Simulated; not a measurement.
## Single-point calculation of C₂H₄OSi

System: C₂H₄OSi.
Method: RKS PBE-D4/def2-TZVPP.

The geometry comes from this level: PBE0-D4/def2-TZVP.

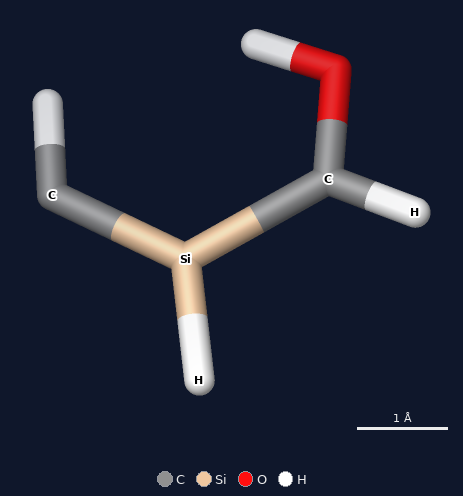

The structure (stick view, seen at a tilt). Bond lengths as drawn: C–H 1.09 Å, C–O 1.31 Å, C–Si 1.73 to 1.81 Å, H–O 0.98 Å and H–Si 1.47 Å.

Input file
```yaml
crystal:
  periodic: [false, false, false]
  atoms:
    - {symbol: C, position_ang: [-0.969295, 1.398861, -0.265185]}
    - {symbol: Si, position_ang: [-0.042105, 0.676969, 1.009488]}
    - {symbol: C, position_ang: [0.774868, -0.931504, 0.826660]}
    - {symbol: O, position_ang: [0.702409, -1.625424, -0.280592]}
    - {symbol: H, position_ang: [-1.105534, 0.918357, -1.239604]}
    - {symbol: H, position_ang: [0.189718, 1.254252, 2.345313]}
    - {symbol: H, position_ang: [1.374019, -1.455779, 1.572758]}
    - {symbol: H, position_ang: [0.158539, -1.117495, -0.914769]}
basis:
  gaussian: {orbitals: def2-TZVPP}
hamiltonian: {xc: pbe, dispersion: d4}
```

Hardware: 2 threads of Arm Neoverse V2, 95 GiB of memory available, shared host.

Launched with:
```bash
dft run in.yaml --threads 2 --pin off --events-out ev --progress --plain --max-ram 4352MiB
```

What the program printed
```
Functional definition: PBE
  name "PBE"
  cite "Perdew, Burke & Ernzerhof, Phys. Rev. Lett. 77, 3865 (1996) doi:10.1103/PhysRevLett.77.3865"
  parent pbe
  parameter kappa = 0.804
  parameter beta = 0.06672455060314922
  exchange = pbe_x(kappa = kappa, mu = beta*pi^2/3)
  correlation = pbe_c(beta = beta)
1035 factors; their error is unknown
mean field evaluation 1: about -12031.9988 eV, gradient 8.5e1 eV
mean field evaluation 2: about -11927.4103 eV, gradient 1.5e2 eV
mean field evaluation 4: about -12030.5611 eV, gradient 7.5e1 eV
mean field evaluation 8: about -12051.7173 eV, gradient 2.4e0 eV
mean field evaluation 16: about -12051.7119 eV, gradient 4.2e-3 eV
mean field -12051.71189423 eV, -442.8922431694 hartree, gradient 5.0e-5 eV, S^2 0.000000; 1 other end points of the search recorded, 0 dependent functions left out
reference -12051.71193166 eV, -442.8922445449 hartree; 19, 19 occupied and 172, 172 virtual orbitals, 1035 factors
Total energy: -12051.86940171 eV, -442.8980314623 hartree
```

Summary

```csv
quantity,value
outcome,converged
total energy,−12051.8694 eV
mean-field energy,−12051.7119 eV
dispersion energy,−0.1575 eV
SCF solution under orbital rotations,stable
wall time,2.7 s (CPU time 5 s)
peak memory,0.19 GiB
```
